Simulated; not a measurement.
# One crystal, many levels of theory: As2S3 (layers cut from the bulk crystal)

What gap does each level of theory give for As2S3 (layers cut from the bulk crystal), and in what time?

Calculated with an electronic-structure code; density functionals, hybrids and G0W0, plane waves, PAW.

## Step 1: The starting structure

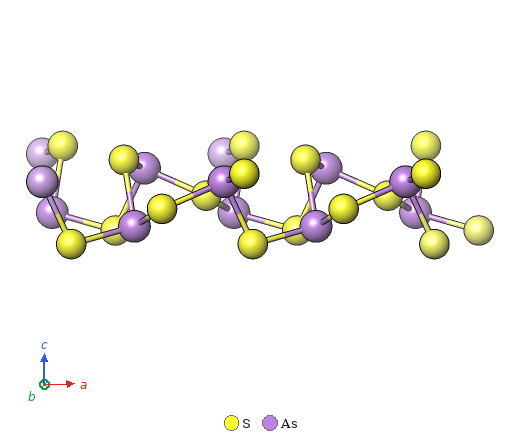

The cell as given, nearly edge on (sulfur yellow, arsenic purple). 2×1×1 cells are drawn. Some periodic images of atoms are drawn too.

The cell holds 10 atoms: 6 S and 4 As. Its edges and angles: a = 5.867 Å, b = 8.612 Å, c = 28.300 Å, α = 90.0°, β = 90.0°, γ = 90.0°. It derives from As2S3. Vacuum lies along c.

The structure was relaxed with PBE-D3(BJ). At the settings of the band run the largest force is still 0.06 eV/Å. The runs that relaxed it are not among those shown. The Coulomb interaction is cut off across the vacuum.

The logs state that the PAW files were generated under PBE.

## Step 2: PBE on the 4×2×1 mesh

Levels along a band path and on the mesh show where this functional puts the band edges.

This step: DFT, PBE, plane waves, PAW; PAW set soft_1.

input.yaml

```yaml
crystal:
  lattice:
    - [5.8670949069, -0.0055456999, 0.0]
    - [0.0131531213, 8.6120453409, 0.0]
    - [0.0, 0.0, 28.3]
  atoms:
    - { symbol: S, position: [0.3059733602, 0.7711506235, 0.4548372078] }
    - { symbol: S, position: [0.0618591144, 0.270539523, 0.4552225874] }
    - { symbol: As, position: [0.9578112768, 0.8769933328, 0.4720284003] }
    - { symbol: As, position: [0.4099828335, 0.376512334, 0.4722576908] }
    - { symbol: S, position: [0.8056826654, 0.6475102127, 0.4987652584] }
    - { symbol: S, position: [0.5620317576, 0.1475689086, 0.4995567702] }
    - { symbol: As, position: [0.4656035102, 0.7323182814, 0.5275858477] }
    - { symbol: As, position: [0.9030887977, 0.2315797138, 0.5280450247] }
    - { symbol: S, position: [0.0153490703, 0.9834420927, 0.5451627922] }
    - { symbol: S, position: [0.3521391439, 0.4848432675, 0.5451068032] }
  periodic: [true, true, false]
kpoints:
  mp_grid: { grid: [4, 2, 1] }
  band_path:
    path: [[0, 0, 0], [0.5, 0, 0], [0.5, 0.5, 0], [0, 0.5, 0], [0, 0, 0]]
    npoints: 10
hamiltonian:
  xc: pbe
  pseudopotentials: { kind: paw, paw: { folder: soft_1 } }
scf:
  occupations: { method: fermi_dirac, width: 0.02 }
  n_extra_bands: 7
output:
  eigenvalues: true
  forces: true
  stress: true
  write_density: true
  write_potential: true
  elf: true
  volumetric_format: npy
```

Run with:

```bash
$ dft run input.yaml --threads 4 --pin off --max-ram 17510MiB --backend cpu --events-out ev --progress --plain --runs-dir out
```

Numbers of over 12 decimals in the logs are rounded to 6 here.

The program printed:

```text
scf.n_extra_bands = 7 over 48 filled bands (N_el = 96.0): the run solves 55 bands
Engine: dft, aarch64-unknown-linux-gnu
Pseudopotentials: kind: paw
Pseudopotential: S, paw, valence charge 6, recommended cutoff 420 eV (normal), soft_1/S.paw
Pseudopotential: As, paw, valence charge 15, recommended cutoff 420 eV (normal), soft_1/As.paw
Functional definition: PBE
  parameter kappa = 0.804
  parameter beta = 0.066725
  exchange = pbe_x(kappa = kappa, mu = beta*pi^2/3)
  correlation = pbe_c(beta = beta)
Crystal: 10 atoms, lattice volume = 1429.936 Å³
Basis set: ecut = 420 eV, 27981 PW (Γ), exchange–correlation on 80×120×384 points (8 copies of the dense FFT grid, shifted against one another)
Bands: 55, of which v1, the nominal top of the filled ones, is band 48 counted from 1 (47 counted from 0)
Symmetry: 1 space group operations
Space group: P1 (ITA 1), of the structure as read, at distance tolerance 1.1e-4 Å
k-points: 6 of 8 (time reversal used)
Non-local potential: S, projectors of the file, l = 0: 2, l = 1: 2, l = 2: 1
Non-local potential: As, projectors of the file, l = 0: 2, l = 1: 2, l = 2: 3, l = 3: 1
PAW form: soft (Blöchl's): semilocal exchange-correlation on the pseudo side does not see the compensation charge
PAW one-centre angular grid: S, 110 points (default); XC on 64 Gauss nodes
PAW one-centre angular grid: As, 590 points (default); XC on 64 Gauss nodes
Initial density: superposition of atomic densities (neutral atoms: chi_scale 0, normalization atom)
Initial wavefunctions: pseudopotential atomic-orbital guess
Functional: x = pbe(κ = 0.804, μ = 0.219515), c = pbe(β = 0.066725)
SCF iter   1: F=—  HF=-24839.657139 eV  |F-HF|=—  |Δ(HF+E_count)|=         —  Δρ=1.69e-2  dr2=5.76e0  ethr=3.10e-3  ⟨swp⟩=10.7  Hψ=1732  notcnv=0
preconditioner: auto → Resta (q_TF=auto, 1.739 Å⁻¹)  ε∞=1.7  [insulator: Δε(μ)=2.775 eV  Ē_g=8.894 eV  σ=0.020 eV  W_gap=1.00  n_scr=132 (ndim 8)  ℏωp=7.3 eV  f_vac=0.784  D(μ)=0.00/eV (n_scr^D=0)  ε∞_Penn≈1.7  vacuum switching on, ρ_ref=5.7e-3 e/Å³]
SCF iter   2: F=—  HF=-24838.316632 eV  |F-HF|=—  |Δ(HF+E_count)|=    1.34e0  Δρ=7.81e-3  dr2=7.27e-1  ethr=3.10e-3  ⟨swp⟩=3.5  Hψ=602  notcnv=0  defer=16
SCF iter   3: F=—  HF=-24838.189223 eV  |F-HF|=—  |Δ(HF+E_count)|=   1.27e-1  Δρ=3.73e-3  dr2=1.35e-1  ethr=7.57e-4  ⟨swp⟩=3.8  Hψ=738  notcnv=0  defer=16
SCF iter   4: F=—  HF=-24838.182304 eV  |F-HF|=—  |Δ(HF+E_count)|=   6.92e-3  Δρ=1.46e-3  dr2=2.36e-2  ethr=1.40e-4  ⟨swp⟩=2.8  Hψ=483  notcnv=0  defer=16
SCF iter   5: F=—  HF=-24838.180498 eV  |F-HF|=—  |Δ(HF+E_count)|=   1.81e-3  Δρ=3.62e-4  dr2=5.87e-3  ethr=2.46e-5  ⟨swp⟩=3.7  Hψ=669  notcnv=0  defer=16
SCF iter   6: F=—  HF=-24838.179902 eV  |F-HF|=—  |Δ(HF+E_count)|=   5.96e-4  Δρ=1.16e-4  dr2=2.02e-4  ethr=6.11e-6  ⟨swp⟩=2.3  Hψ=459  notcnv=0  defer=16
SCF iter   7: F=—  HF=-24838.179979 eV  |F-HF|=—  |Δ(HF+E_count)|=   7.71e-5  Δρ=4.57e-5  dr2=3.39e-5  ethr=2.11e-7  ⟨swp⟩=3.0  Hψ=606  notcnv=0  defer=16
SCF iter   8: F=—  HF=-24838.179957 eV  |F-HF|=—  |Δ(HF+E_count)|=   2.18e-5  Δρ=1.55e-5  dr2=3.55e-6  ethr=3.53e-8  ⟨swp⟩=3.5  Hψ=627  notcnv=0  defer=16
SCF iter   9: F=—  HF=-24838.179958 eV  |F-HF|=—  |Δ(HF+E_count)|=   1.62e-6  Δρ=4.89e-6  dr2=5.99e-7  ethr=3.70e-9  ⟨swp⟩=2.7  Hψ=615  notcnv=0  defer=16
SCF iter  10: F=-24838.179959 eV  HF=-24838.179958 eV  |F-HF|=5.71e-9  |Δ(HF+E_count)|=   2.97e-8  Δρ=2.02e-6  dr2=6.78e-8  ethr=1.04e-10  ⟨swp⟩=24.2  Hψ=3712  notcnv=0
SCF 1 converged in 10 iterations: F = -24838.179959 eV  dr2 = 6.78e-8
[...]
NSCF: frozen V_eff on 41 k-points
WARN: The output density's exchange-correlation potential varies sharply where the density is thin. Do not read a vacuum level from v_tot or v_xc, or from such a field of the output density. On a cell that repeats whose density bears no net charge and no dipole along the vacuum's axis use v_es (v_loc + v_h of the components); under efield.dipole_correction with no amplitude use v_es + v_field, which holds any externa [...]
SCF converged after 10 iterations
Free energy (F): -24838.179959 eV
Harris-Foulkes:  -24838.179958 eV  (|F-HF|=5.71e-9)
Internal energy: -24838.179959 eV  (E = F + TS)
E sigma→0 (E₀):  -24838.179959 eV
Fermi energy:    -4.524919 eV
--- Per-component energies (eV) ---
  E_band       = -2286.456776
  E_kinetic    = 1010.217919
  E_local      = -108149.244201  (includes V_loc(G=0)·N_el)
  E_nonlocal   = -1360.388230
  E_hartree    = 53752.141807
  E_xc         = -807.806591
  E_vxc        = -780.887397  (∫ρ·V_xc dr)
  E_paw        = -11706.537030  (= ΣΔE_a)
  E_vpaw       = -510.442673  (= ΣTr[D̂ρ^β])
  E_aug_tail   = -0.000027  (compensation charges beyond the density's cutoff)
  E_ewald      = 42423.436395
  E_smearing   = -0.000000  (= −TS)
  E_closure    = -0.000000  (closes the sum)
  Σ components = -24838.179959   (vs F -24838.179959, Δ=0.00e0)
--- Forces (eV/Å), atoms counted from 1 ---
  atom   1  S     -0.00837297    -0.00187710    -0.05769434
  atom   2  S      0.00819384    -0.00100784    -0.05840406
  atom   3  As     0.00348840    -0.00466901    -0.03515779
  atom   4  As    -0.00322277    -0.00559835    -0.03405808
  atom   5  S     -0.01909191     0.01875194    -0.00156170
  atom   6  S      0.01954231     0.01994005    -0.00277309
  atom   7  As     0.00132565    -0.01666818     0.03569164
  atom   8  As    -0.00270324    -0.01773423     0.03595722
  atom   9  S     -0.00886878     0.00443632     0.05915330
  atom  10  S      0.00971149     0.00434001     0.05883296
  max |Σ_I F_I| component: 8.64e-5 eV/Å
--- 2D stress c σ (N/m, compression-positive) ---
        0.635229      -0.000160       0.000000
       -0.000160       0.637699       0.000000
        0.000000       0.000000       0.000000
  P = ½ c Tr σ = 0.6365 N/m
--- Band table (eV; the first three rows and the last of 6) ---
  k-point 0: bands = [... 44 lower, -6.6354, -6.4013, -5.9744, -5.7945, -3.1892, -2.9991, -2.7900, -2.6526, ... 3 higher]
  k-point 1: bands = [... 44 lower, -6.2229, -6.2184, -5.9322, -5.9266, -3.1342, -3.1266, -2.7918, -2.7866, ... 3 higher]
  k-point 2: bands = [... 44 lower, -6.6548, -6.3075, -6.0230, -5.6252, -3.2968, -3.0603, -2.8771, -2.5701, ... 3 higher]
  k-point 5: bands = [... 44 lower, -6.6154, -6.6148, -6.0162, -6.0124, -3.2999, -3.2945, -2.9448, -2.9419, ... 3 higher]
```

The job ended after 70 s (4 threads of Arm Neoverse V1, shared host; peak memory 3.3 GiB).

Numbers from this step:

* filled bands: 48
* gap: 2.175 eV
* valence top at: k = (0.300, 0.000, 0.000)
* conduction bottom at: X
* least direct gap: 2.210 eV
* cell height: 28.3 Å
* thickness between outer atoms: 2.556 Å
* ionisation potential (top face): 5.604 eV
* electron affinity (top face): 3.429 eV

Over mesh and path the gap is 2.175 eV, from k = (0.300, 0.000, 0.000) to k = (0.500, 0.000, 0.000). The least direct gap found is 2.210 eV, at k = (0.500, 0.000, 0.000). On the 4×2×1 mesh alone the same run gives 2.184 eV, so that mesh misses an edge of PBE: 2.184 − 2.175 = +0.009 eV. The program's warnings for this run: xc potential rough in thin density.

## Step 3: r2SCAN on the 4×2×1 mesh

r2SCAN is a meta-GGA: it depends on the kinetic-energy density as well as on the density and its gradient.

This step: DFT, r2SCAN, plane waves, PAW; PAW set soft_1.

input.yaml, as its differences from that of step 2:

```diff
@@ -20,9 +20,14 @@
   band_path:
-    path: [[0, 0, 0], [0.5, 0, 0], [0.5, 0.5, 0], [0, 0.5, 0], [0, 0, 0]]
-    npoints: 10
+    path:
+      - [0.0, 0.0, 0.0]
+      - [0.5, 0.0, 0.0]
+      - [0.5, 0.5, 0.0]
+      - [0.0, 0.5, 0.0]
+      - [0.3, 0.0, 0.0]
+    npoints: 1
 hamiltonian:
-  xc: pbe
+  xc: r2scan
   pseudopotentials: { kind: paw, paw: { folder: soft_1 } }
 scf:
-  occupations: { method: fermi_dirac, width: 0.02 }
+  occupations: { method: fixed }
   n_extra_bands: 7
@@ -32,5 +37 @@
   stress: true
-  write_density: true
-  write_potential: true
-  elf: true
-  volumetric_format: npy
```

The program printed:

```text
[...]
Crystal: 10 atoms, lattice volume = 1429.936 Å³
Basis set: ecut = 500 eV, 36267 PW (Γ), exchange–correlation on 180×256×864 points (64 copies of the dense FFT grid, shifted against one another)
Bands: 55, of which v1, the nominal top of the filled ones, is band 48 counted from 1 (47 counted from 0)
Symmetry: 1 space group operations
[...]
k-points: 6 of 8 (time reversal used)
[...]
SCF iter   1: F=—  HF=-24895.253291 eV  |F-HF|=—  |Δ(HF+E_count)|=         —  Δρ=1.62e-2  dr2=4.74e0  dr2_τ=1.33e-1  ethr=3.10e-3  ⟨swp⟩=7.8  Hψ=1470  notcnv=0  defer=28
[...]
SCF iter  10: F=-24894.565490 eV  HF=-24894.565490 eV  |F-HF|=4.94e-8  |Δ(HF+E_count)|=   1.49e-8  Δρ=1.53e-6  dr2=5.32e-8  dr2_τ=2.52e-9  ethr=1.04e-10  ⟨swp⟩=18.7  Hψ=2155  notcnv=0
SCF 1 converged in 10 iterations: F = -24894.565490 eV  dr2 = 5.32e-8
[...]
atom   5  S     -0.10366437     0.30092233     0.01555895
  atom   6  S      0.10461601     0.30093148     0.01050161
  atom   7  As     0.06652333    -0.28233572    -0.22048306
  atom   8  As    -0.07007183    -0.28184947    -0.22053163
  atom   9  S     -0.10793804     0.14580668    -0.26142570
  atom  10  S      0.11098077     0.14354221    -0.26221772
  max |Σ_I F_I| component: 5.42e-5 eV/Å
--- 2D stress c σ (N/m, compression-positive) ---
       -0.217534      -0.000243       0.000000
       -0.000243      -0.196632       0.000000
        0.000000       0.000000       0.000000
  P = ½ c Tr σ = -0.2071 N/m
--- Band table (eV; the first three rows and the last of 6) ---
  k-point 0: bands = [... 44 lower, -6.9259, -6.6803, -6.2369, -6.0350, -3.1335, -2.9548, -2.7588, -2.5655, ... 3 higher]
  k-point 1: bands = [... 44 lower, -6.5021, -6.4973, -6.1871, -6.1813, -3.0801, -3.0716, -2.7146, -2.7091, ... 3 higher]
  k-point 2: bands = [... 44 lower, -6.9471, -6.5827, -6.2958, -5.8726, -3.2434, -3.0061, -2.7960, -2.5136, ... 3 higher]
  k-point 5: bands = [... 44 lower, -6.9026, -6.9018, -6.2814, -6.2778, -3.2353, -3.2295, -2.8931, -2.8897, ... 3 higher]
[key lines of the parts left out:]
SCF converged after 10 iterations
Free energy (F): -24894.565490 eV
Fermi energy:    -5.872577 eV
```

Wall time 61 s (4 threads); peak memory 3.9 GiB; 4 min of CPU time.

This step gave:

- gap: 2.467 eV
- valence top at: k = (0.300, 0.000, 0.000)
- conduction bottom at: X
- least direct gap: 2.501 eV
- cell height: 28.30 Å
- thickness between outer atoms: 2.556 Å
- ionisation potential (top face): 5.851 eV
- electron affinity (top face): 3.383 eV

Over mesh and listed points the gap is 2.467 eV, from k = (0.300, 0.000, 0.000) to k = (0.500, 0.000, 0.000). The least direct gap found is 2.501 eV, at k = (0.500, 0.000, 0.000). On the 4×2×1 mesh alone the same run gives 2.476 eV, so that mesh misses an edge of r2SCAN: 2.476 − 2.467 = +0.009 eV. r2SCAN against PBE: 2.467 − 2.175 = +0.292 eV. The runs also differ in plane-wave cutoff (420 eV and 500 eV), so how much of this comes from the functional alone is not known.

## Step 4: HSE06 on the 2×2×1 mesh

HSE06 mixes in a quarter of exact exchange at short range.

This step: DFT, HSE06, plane waves, PAW; PAW set soft_1.

input.yaml, as its differences from that of step 3:

```diff
@@ -18,3 +18,3 @@
 kpoints:
-  mp_grid: { grid: [4, 2, 1] }
+  mp_grid: { grid: [2, 2, 1] }
   band_path:
@@ -28,3 +28,3 @@
 hamiltonian:
-  xc: r2scan
+  xc: hse06
   pseudopotentials: { kind: paw, paw: { folder: soft_1 } }
@@ -33,5 +33,4 @@
   n_extra_bands: 7
+  convergence: { dr2_threshold: 1.0e-10 }
 output:
   eigenvalues: true
-  forces: true
-  stress: true
```

The program printed:

```text
[...]
davidson cushion auto → on  (no smearing: the cushion is to keep the highest requested band from converging to the state above it; pin scf.eigensolver.cushion to override)
Crystal: 10 atoms, lattice volume = 1429.936 Å³
Basis set: ecut = 420 eV, 27981 PW (Γ)
Bands: 55, of which v1, the nominal top of the filled ones, is band 48 counted from 1 (47 counted from 0)
Symmetry: 1 space group operations
[...]
k-points: 4
[...]
--- Band table (eV) ---
  k-point 0: bands = [... 44 lower, -7.3863, -7.1188, -6.6468, -6.3948, -2.8618, -2.6797, -2.4304, -2.2455, ... 3 higher]
  k-point 1: bands = [... 44 lower, -6.8929, -6.8879, -6.5654, -6.5586, -2.8063, -2.7978, -2.4223, -2.4163, ... 3 higher]
  k-point 2: bands = [... 44 lower, -7.3384, -7.0945, -6.7387, -6.3048, -3.0946, -2.7314, -2.5708, -2.2093, ... 3 higher]
  k-point 3: bands = [... 44 lower, -7.3206, -7.3176, -6.7138, -6.7108, -2.9663, -2.9611, -2.5944, -2.5910, ... 3 higher]
  the weakly bound empty levels are not read free of the cell's end (exact_exchange)
[key lines of the parts left out:]
Free energy (F): -24845.550230 eV
Fermi energy:    -6.304837 eV
```

Run time: 5 min. Hardware: 4 threads; peak memory 2.9 GiB; 19 min of CPU time.

This step gave:

```yaml
gap: 3.165 eV
valence_top_at: k = (0.300, 0.000, 0.000)
conduction_bottom_at: X
least_direct_gap: 3.210 eV
ionisation_potential_top_face: 6.248 eV
electron_affinity_top_face: 3.083 eV
exact_exchange_fraction: 0.25
```

Over mesh and listed points the gap is 3.165 eV, from k = (0.300, 0.000, 0.000) to k = (0.500, 0.000, 0.000). The least direct gap found is 3.210 eV, at k = (0.500, 0.000, 0.000). On the 2×2×1 mesh alone the same run gives 3.210 eV, so that mesh misses an edge of HSE06: 3.210 − 3.165 = +0.045 eV. HSE06 against PBE: 3.165 − 2.175 = +0.990 eV. The runs also differ in mesh (4×2×1 and 2×2×1), so how much of this comes from the functional alone is not known.

## Step 5: PBE0 on the 2×2×1 mesh

PBE0 mixes in a quarter of exact exchange at all distances.

This step: DFT, PBE0, plane waves, PAW; PAW set soft_1.

input.yaml, as its differences from that of step 4:

```diff
@@ -28,3 +28,3 @@
 hamiltonian:
-  xc: hse06
+  xc: pbe0
   pseudopotentials: { kind: paw, paw: { folder: soft_1 } }
@@ -33,3 +33,2 @@
   n_extra_bands: 7
-  convergence: { dr2_threshold: 1.0e-10 }
 output:
```

The program printed:

```text
[...]
Crystal: 10 atoms, lattice volume = 1429.936 Å³
Basis set: ecut = 420 eV, 27981 PW (Γ)
Bands: 55, of which v1, the nominal top of the filled ones, is band 48 counted from 1 (47 counted from 0)
Symmetry: 1 space group operations
[...]
k-points: 4
[...]
SCF iter   8: F=-24838.222903 eV  HF=-24838.222917 eV  |F-HF|=1.45e-5  |Δ(HF+E_count)|=   5.33e-5  Δρ=5.80e-5  dr2=2.74e-5  ethr=5.49e-7  ⟨swp⟩=4.0  Hψ=692  notcnv=0
[...]
--- Band table (eV) ---
  k-point 0: bands = [... 44 lower, -7.7719, -7.5051, -7.0259, -6.7662, -2.5042, -2.3218, -2.0674, -1.8869, ... 3 higher]
  k-point 1: bands = [... 44 lower, -7.2668, -7.2617, -6.9398, -6.9328, -2.4517, -2.4431, -2.0585, -2.0526, ... 3 higher]
  k-point 2: bands = [... 44 lower, -7.7180, -7.4657, -7.1186, -6.6802, -2.7339, -2.3773, -2.2136, -1.8459, ... 3 higher]
  k-point 3: bands = [... 44 lower, -7.7031, -7.7000, -7.0950, -7.0920, -2.6128, -2.6078, -2.2322, -2.2288, ... 3 higher]
  the weakly bound empty levels are not read free of the cell's end (exact_exchange)
[key lines of the parts left out:]
Free energy (F): -24846.583013 eV
Fermi energy:    -6.680240 eV
```

The job ended after 4.9 min (4 threads; peak memory 3.1 GiB).

This step gave:

```yaml
gap: 3.890 eV
valence_top_at: k = (0.300, 0.000, 0.000)
conduction_bottom_at: X
least_direct_gap: 3.946 eV
ionisation_potential_top_face: 6.612 eV
electron_affinity_top_face: 2.722 eV
exact_exchange_fraction: 0.25
```

Over mesh and listed points the gap is 3.890 eV, from k = (0.300, 0.000, 0.000) to k = (0.500, 0.000, 0.000). The least direct gap found is 3.946 eV, at k = (0.500, 0.000, 0.000). On the 2×2×1 mesh alone the same run gives 3.946 eV, so that mesh misses an edge of PBE0: 3.946 − 3.890 = +0.056 eV. PBE0 against HSE06: 3.890 − 3.165 = +0.725 eV, with the same mesh, files and cutoff, and both edges at the same k points.

[end of part 1 of 2]

[Paths, hosts, dates, memory and timing lines, banners, echoed tables and standing remarks are left out of the program output.]

[Logs are printed without paths, hosts, clocks, repeated set-up lines and the standing remarks that a program may print on its own settings, such as how far it seeks lower states.]

[Runs of the session that timed out or met a known fault of the program may be left out.]

[Cells called generated may have been cut or substituted from an entry of the Crystallography Open Database or the Materials Project.]

[Hosts, paths, dates, database ids (printed as entryN), source tags and the programs' standing remarks are cut or masked in the printed files.]
